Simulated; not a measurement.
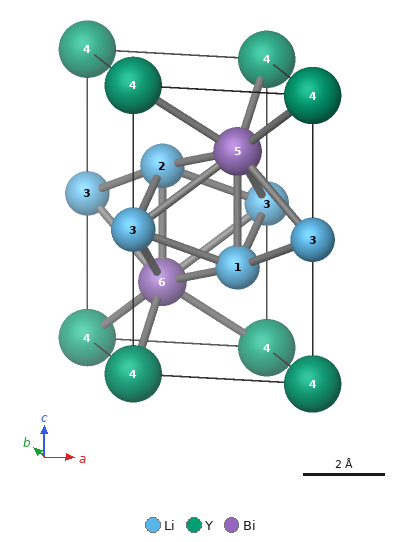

The structure as given in the input (ball-and-stick view of the cell of the calculation, seen slightly off an axis; atoms are numbered from 1 in the order of the input). An atom can appear more than once, as a periodic image.

# Li3YBi2: single-point calculation

- system: Li3YBi2 (6 atoms in the cell)
- method: DFT PBEsol, scalar-relativistic, plane waves, PAW, no spin polarisation

The structure derives from a Materials Project entry. Figures and captions count atoms from 1; the log counts them from 0 in places.

**The input**
```yaml
crystal:
  lattice:
    - [4.6380043943, 0.0, 0.0]
    - [-2.3190021971, 4.0166296283, 0.0]
    - [0.0, 0.0, 7.3243246276]
  atoms:
    - { symbol: Li, position: [0.66666667, 0.33333333, 0.35093707] }
    - { symbol: Li, position: [0.33333333, 0.66666667, 0.64906293] }
    - { symbol: Li, position: [0.0, 0.0, 0.5] }
    - { symbol: "Y", position: [0.0, 0.0, 0.0] }
    - { symbol: Bi, position: [0.66666667, 0.33333333, 0.7525866] }
    - { symbol: Bi, position: [0.33333333, 0.66666667, 0.2474134] }
basis:
  ecutwfc: 500
  fft_grid_basis: typed
kpoints:
  mp_grid: { grid: [9, 9, 6] }
hamiltonian:
  xc: pbesol
  pseudopotentials: { kind: paw }
scf:
  occupations: { method: gaussian, width: 0.05 }
output:
  forces: true
  stress: true
  eigenvalues: true
  bader: true
  write_density: true
  volumetric_format: npy
  elf: true
```

Launched with:
```bash
dft run input.yaml --threads 2 --pin off --max-ram 4096MiB --backend cpu --events-out ev --progress --plain --runs-dir out
```

**The program's output**
```
Engine: dft, aarch64-unknown-linux-gnu
Pseudopotentials: kind: paw
Pseudopotential: Li, paw, valence charge 3, recommended cutoff 420 eV (normal), Li.paw
Pseudopotential: Y, paw, valence charge 11, recommended cutoff 420 eV (normal), Y.paw
Pseudopotential: Bi, paw, valence charge 15, recommended cutoff 420 eV (normal), Bi.paw
Functional definition: PBEsol
  exchange = pbesol_x
  correlation = pbesol_c
Crystal: 6 atoms, lattice volume = 136.446 Å³
Basis set: ecut = 500 eV, 3453 PW (Γ), exchange–correlation on 72×72×108 points (8 copies of the dense FFT grid, shifted against one another)
Bands: 31, of which v1, the nominal top of the filled ones, is band 25 counted from 1 (24 counted from 0)
Symmetry: 12 space group operations
Space group: P-3m1 (ITA 164), of the structure as read, at distance tolerance 5.1e-5 Å
k-points: 62 of 486
Non-local potential: Li, projectors of the file, l = 0: 3, l = 1: 2, l = 2: 1
Non-local potential: Y, projectors of the file, l = 0: 3, l = 1: 2, l = 2: 2, l = 3: 1
Non-local potential: Bi, projectors of the file, l = 0: 2, l = 1: 2, l = 2: 2, l = 3: 2
PAW form: soft (Blöchl's): semilocal exchange-correlation on the pseudo side does not see the compensation charge
PAW frozen core: Y, regenerated for the run's functional, and the local potential with it (the file was generated under x = pbe(κ = 0.804, μ = 0.2195149727645171), c = pbe(β = 0.06672455060314922))
PAW frozen core: Bi, regenerated for the run's functional, and the local potential with it (the file was generated under x = pbe(κ = 0.804, μ = 0.2195149727645171), c = pbe(β = 0.06672455060314922))
PAW one-centre angular grid: Li, 110 points (default); XC on 64 Gauss nodes
PAW one-centre angular grid: Y, 590 points (default); XC on 64 Gauss nodes
PAW one-centre angular grid: Bi, 590 points (default); XC on 64 Gauss nodes
Initial density: superposition of atomic densities (neutral atoms: chi_scale 0, normalization atom), corrected by the library's trained network
Initial wavefunctions: pseudopotential atomic-orbital guess
Functional: x = pbesol(κ = 0.804, μ = 0.12345679012345678), c = pbesol(β = 0.046)
SCF iter   1: F=—  HF=-28892.367989 eV  |F-HF|=—  |Δ(HF+E_count)|=         —  Δρ=2.27e-3  dr2=2.15e-2  ethr=1.77e-3  ⟨swp⟩=6.7  Hψ=8903  notcnv=0
preconditioner: auto → Resta (q_TF=auto, 2.308 Å⁻¹)  ε∞=4.9  [insulator: Δε(μ)=0.059 eV  Ē_g=6.438 eV  σ=0.050 eV  W_gap=0.57  n_scr=22 (ndim 8)  ℏωp=12.7 eV  f_vac=0.000  D(μ)=0.41/eV (n_scr^D=0)  ε∞_Penn≈4.9]
SCF iter   2: F=—  HF=-28892.363997 eV  |F-HF|=—  |Δ(HF+E_count)|=   3.99e-3  Δρ=1.05e-3  dr2=1.56e-3  ethr=4.29e-5  ⟨swp⟩=1.8  Hψ=2592  notcnv=0  defer=6
SCF iter   3: F=—  HF=-28892.363609 eV  |F-HF|=—  |Δ(HF+E_count)|=   3.88e-4  Δρ=4.21e-4  dr2=3.52e-4  ethr=3.13e-6  ⟨swp⟩=2.6  Hψ=3274  notcnv=0  defer=6
SCF iter   4: F=—  HF=-28892.363575 eV  |F-HF|=—  |Δ(HF+E_count)|=   3.39e-5  Δρ=9.83e-5  dr2=2.06e-5  ethr=7.03e-7  ⟨swp⟩=2.2  Hψ=2388  notcnv=0  defer=6
SCF iter   5: F=—  HF=-28892.363585 eV  |F-HF|=—  |Δ(HF+E_count)|=   9.44e-6  Δρ=1.51e-5  dr2=3.81e-7  ethr=4.12e-8  ⟨swp⟩=2.0  Hψ=2263  notcnv=0  defer=6
SCF iter   6: F=-28892.363585 eV  HF=-28892.363585 eV  |F-HF|=5.07e-9  |Δ(HF+E_count)|=   2.70e-8  Δρ=4.55e-6  dr2=2.86e-8  ethr=2.00e-10  ⟨swp⟩=10.3  Hψ=9371  notcnv=0
SCF 1 converged in 6 iterations: F = -28892.363585 eV  dr2 = 2.86e-8
  greatest PAW one-centre occupation: 1.000 electrons in one spin orbital (limit 2), on the Li atom at site 1 (counted from 0), in its partial waves of l = 0
SCF converged after 6 iterations
Free energy (F): -28892.363585 eV
Harris-Foulkes:  -28892.363585 eV  (|F-HF|=5.07e-9)
Internal energy: -28892.362936 eV  (E = F + TS)
E sigma→0 (E₀):  -28892.363260 eV
Entropy (-TS):   -0.000649 eV (-0.108 meV/atom)
Fermi energy:    8.446665 eV
--- Per-component energies (eV) ---
  E_band       = -600.527466
  E_kinetic    = 979.424673
  E_local      = -4220.816186  (includes V_loc(G=0)·N_el)
  E_nonlocal   = 1070.215806
  E_hartree    = 1381.966491
  E_xc         = -503.436956
  E_vxc        = -527.543279  (∫ρ·V_xc dr)
  E_paw        = -23853.062554  (= ΣΔE_a)
  E_vpaw       = -665.743029  (= ΣTr[D̂ρ^β])
  E_aug_tail   = -0.000856  (compensation charges beyond the density's cutoff)
  E_ewald      = -3746.981631
  E_core_change = 0.328277  (= ΣΔE_core)
  E_smearing   = -0.000649  (= −TS)
  E_closure    = 0.000000  (closes the sum)
  Σ components = -28892.363585   (vs F -28892.363585, Δ=0.00e0)
--- Forces (eV/Å), atoms counted from 1 ---
  atom   1  Li    -0.00000000     0.00000000    -0.03664620
  atom   2  Li     0.00000000    -0.00000000     0.03664620
  atom   3  Li     0.00000000     0.00000000     0.00000000
  atom   4  Y      0.00000000    -0.00000000     0.00000000
  atom   5  Bi    -0.00000000    -0.00000000     0.10472772
  atom   6  Bi     0.00000000     0.00000000    -0.10472772
  max |Σ_I F_I| component: 3.24e-17 eV/Å
--- Stress (GPa, compression-positive) ---
       -1.317847      -0.000000       0.000000
        0.000000      -1.317847       0.000000
        0.000000      -0.000000      -1.712208
  P = ⅓ Tr σ = -1.4493 GPa (-14.493 kbar)
--- Band table (eV; the first three rows and the last of 62) ---
  k-point 0: bands = ["-38.1003", "-37.5017", "-37.4993", "-35.1620", "-15.1694", "-15.1694", "-15.1681", "-13.8269", "-13.8269", "-13.7989", "-13.7936", "-13.7936", "-13.7931", "-13.7931", "-13.7905", "-13.7811", "-13.7811", "-2.8939", "-2.0935", "4.0776", "6.6361", "6.6361", "8.3154", "8.3154", "8.6839", "9.2562", "9.4586", "9.4586", "9.8575", "10.3964", "10.8354"]
  k-point 1: bands = ["-38.1003", "-37.5017", "-37.4993", "-35.1620", "-15.1695", "-15.1695", "-15.1681", "-13.8259", "-13.8259", "-13.7985", "-13.7943", "-13.7943", "-13.7924", "-13.7924", "-13.7910", "-13.7821", "-13.7821", "-2.8527", "-2.1565", "4.2713", "6.6752", "6.6752", "7.8458", "8.1978", "8.1978", "9.2324", "9.4219", "9.4219", "10.3814", "10.7505", "10.8984"]
  k-point 2: bands = ["-38.1003", "-37.5017", "-37.4993", "-35.1620", "-15.1695", "-15.1695", "-15.1681", "-13.8239", "-13.8239", "-13.7972", "-13.7945", "-13.7945", "-13.7924", "-13.7924", "-13.7923", "-13.7840", "-13.7840", "-2.7391", "-2.3123", "4.8196", "6.6974", "6.7673", "6.7673", "7.9756", "7.9756", "9.1629", "9.3218", "9.3218", "10.5051", "11.2975", "11.2975"]
  k-point 61: bands = ["-38.1000", "-37.5005", "-37.5005", "-35.1606", "-15.1822", "-15.1822", "-15.1787", "-13.8193", "-13.8083", "-13.8083", "-13.7934", "-13.7934", "-13.7908", "-13.7902", "-13.7880", "-13.7820", "-13.7820", "-2.1112", "-2.1112", "4.9508", "4.9668", "4.9668", "5.1578", "6.9176", "6.9176", "9.7100", "9.7100", "9.7399", "11.5912", "11.5912", "12.0468"]
--- Bader charges: 6 sites ---
  site symbol  charge [e]  shift [e]
     0     Li      0.8292     0.0006
     1     Li      0.8292     0.0006
     2     Li      0.8526     0.0002
     3      Y      1.5484     0.0000
     4     Bi     -2.0297     0.0007
     5     Bi     -2.0297     0.0007
  estimated error of the sums over rays = 8.2e-4 e
```

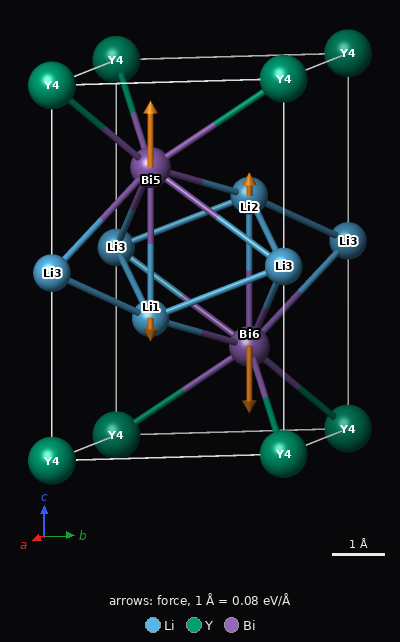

Forces on the atoms as orange arrows (ball-and-stick view of the cell of the calculation, seen slightly off an axis; atoms are numbered from 1 in the order of the input). The largest act on Bi5, Bi6 (0.10 eV/Å); Li1, Li2 (0.04 eV/Å). The geometry is not a stationary point of this energy.

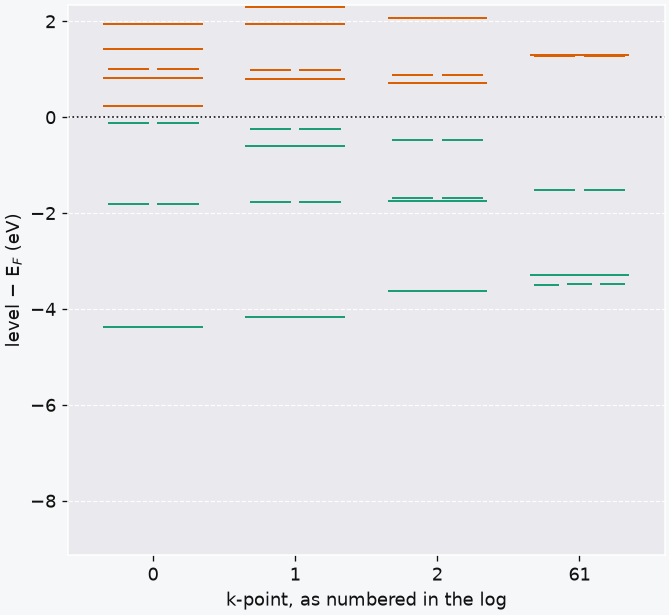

Kohn–Sham levels near the Fermi level (dotted) at the few k-points that the log prints; levels within 0.02 eV of each other stand side by side. The system is metallic on the full mesh.

**Summary**

| quantity | value |
| --- | --- |
| outcome | converged |
| space group (tolerance 0.01 Å) | P-3m1 (164) |
| electrons treated | 50 |
| free energy | −28892.3636 eV |
| Fermi energy | 8.447 eV |
| gap on the k-point mesh | none (metallic) |
| pressure | −1.45 GPa |
| largest force (length of the vector) | 0.105 eV/Å |
| hardware | 2 threads of Arm Neoverse N1, 98 GiB of memory available, shared host |
| wall time | 44 s (CPU time 87 s) |
| peak memory | 0.58 GiB |

**Remarks**

Spin–orbit coupling is left out, which matters for Bi.
